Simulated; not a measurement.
# BeBH₃ (triplet): inputs that go wrong

2 inputs are run for BeBH₃ (triplet) as typed; the log has to tell whether the result can be used and what must change.

Program: an electronic-structure code, Gaussian basis. Level of theory: the settings change from run to run. These are calculated values, not measurements.

17 further runs of the same task are left out: 6 for a known fault of the program, 4 that didn't finish, 7 set aside as unsound or not needed. Runs told in other sessions of the task aren't counted.

### 1 The geometry

The geometry is a PBE0/def2-TZVP stationary point (not a proven minimum) of the parent state, kept for this charge and spin.

5 atoms, charge 0, spin multiplicity 3.

Atoms are counted from 1 here; the program's logs count them from 0.

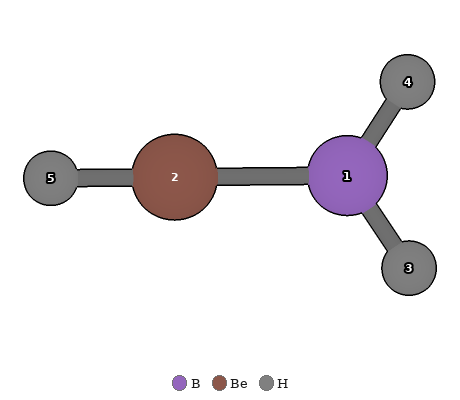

The geometry (boron purple, beryllium brown, hydrogen grey); atoms are numbered from 1 in the order of the file.

### 2 Input 1

The input, in.yaml:

```yaml
crystal:
  periodic: [false, false, false]
  atoms:
    - {symbol: B, position_ang: [0.000000, 0.000000, 0.822294]}
    - {symbol: Be, position_ang: [0.000000, 0.000000, -1.050867]}
    - {symbol: H, position_ang: [0.000000, 1.003181, 1.484150]}
    - {symbol: H, position_ang: [0.000000, -1.003180, 1.484150]}
    - {symbol: H, position_ang: [0.000000, 0.000000, -2.392096]}
basis:
  gaussian: {orbitals: 6-31G}
magnetization: {spin_polarized: false, initial_magnetization: 2}
correlation: {method: sc_nevpt2, electrons: all, active_space: {window: {electrons: 4, orbitals: 3}}}
output: {forces: true}
```

Run with:

```
$ dft run in.yaml --threads 1 --pin off --events-out ev --progress --plain --max-ram 2393MiB
```

What it wrote:

```text
Functional definition: HF
  name "HF"
  cite "Fock, Z. Phys. 61, 126 (1930) doi:10.1007/BF01340294"
  parent pbe
  exchange = exact_x
  correlation = 0
347 factors; integrals over basis functions are off by at most 2.5e-4 eV
mean field evaluation 1: about -1111.2404 eV, gradient 1.1e1 eV
mean field evaluation 2: about -1111.2371 eV, gradient 1.1e1 eV
mean field evaluation 4: about -1112.8636 eV, gradient 1.7e0 eV
mean field evaluation 8: about -1112.8976 eV, gradient 1.9e-4 eV
mean field -1112.89755223 eV, -40.8982306954 hartree, gradient 8.5e-7 eV, S^2 2.000000; 1 other end points of the search recorded, 0 dependent functions left out
reference -1112.89755223 eV, -40.8982306954 hartree; 7, 5 occupied and 17, 19 virtual orbitals, 347 factors
state -1112.89755223 eV, -40.8982306954 hartree
state -1112.89755223 eV, -40.8982306954 hartree; corrected -1114.74931378 eV, -40.9662816773 hartree
WARN: 1 active orbitals are nearly empty or full. The corrections depend on them more than the energy does, and are more stable in an active space without them
the calculation of the forces begins
Error: an active orbital is full or empty, and SC-NEVPT2 has no forces then: leave it out of the active space
```

It took 0.24 s on 1 thread of Arm Neoverse V1, shared host.

What is wrong: The run stopped with an error. It says: «an active orbital is full or empty, and SC-NEVPT2 has no forces then: leave it out of the active space». Cure: drop the forces, or choose an active space whose orbitals are all partly filled.

### 3 Input 2

The input, in.yaml:

```yaml
crystal:
  periodic: [false, false, false]
  atoms:
    - {symbol: B, position_ang: [0.000000, 0.000000, 0.822294]}
    - {symbol: Be, position_ang: [0.000000, 0.000000, -1.050867]}
    - {symbol: H, position_ang: [0.000000, 1.003181, 1.484150]}
    - {symbol: H, position_ang: [0.000000, -1.003180, 1.484150]}
    - {symbol: H, position_ang: [0.000000, 0.000000, -2.392096]}
basis:
  gaussian: {orbitals: 6-31G}
magnetization: {spin_polarized: false, initial_magnetization: 2}
correlation: {method: sc_nevpt2, electrons: outside_noble_gas, active_space: {window: {electrons: 4, orbitals: 4}, places: [1, 2]}}
accuracy: high
```

Same command.

What it wrote:

```text
Error: invalid value for `correlation.active_space`: name one of window, places and ras
```

Wall time 0.03 s (1 thread of Arm Neoverse V1, shared host).

Diagnosis: The run was refused. The active space is defined twice. To mend it, keep one definition.

### 4 Summary

```csv
input,level,ended,cause,time
1,"NEVPT2(4,3)/6-31G",stopped by an error,"an active orbital is full or empty, and SC-NEVPT2 has no forces then: leave it out of the active space",0.24 s
2,"NEVPT2(4,4)/6-31G",refused,the active space is defined twice,0.03 s
```

1 stopped by an error, 1 refused.
